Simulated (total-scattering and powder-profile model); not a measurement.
# How small particles of Sr₂Fe₂O₅ scatter

Sr₂Fe₂O₅ in the orthorhombic space group Ima2, a = 15.598 Å, b = 5.661 Å and c = 5.531 Å. The scattering of X-rays by spheres cut from this crystal, 1, 1.2 and 3.6 nm across, was summed over all pairs of atoms (Debye's formula). The particles keep the crystal's positions; real surfaces would relax.

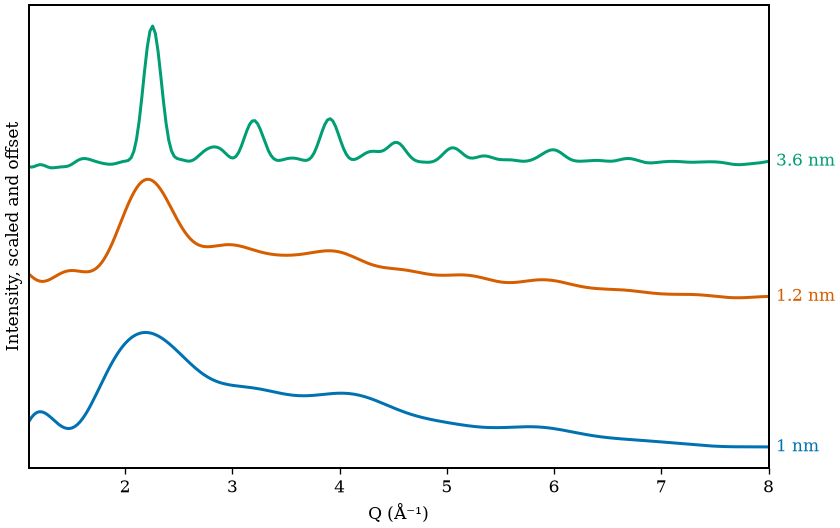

The strongest peak of the largest particle stands at 2.26 Å⁻¹. Its width at half height, counted from the valleys beside it, shrinks from 0.87 Å⁻¹ at 1 nm to 0.19 Å⁻¹ at 3.6 nm. A sphere of diameter D gives peaks about 7/D wide, 0.19 Å⁻¹ for 3.6 nm. The smallest particle has only 42 atoms, the largest 1783. With so few, the lines of the crystal become broad humps. Cut out around one atom, the smallest sphere doesn't have the crystal's composition either: it holds 7 Sr, 8 Fe and 27 O atoms.

Values given without a source come from calculations.
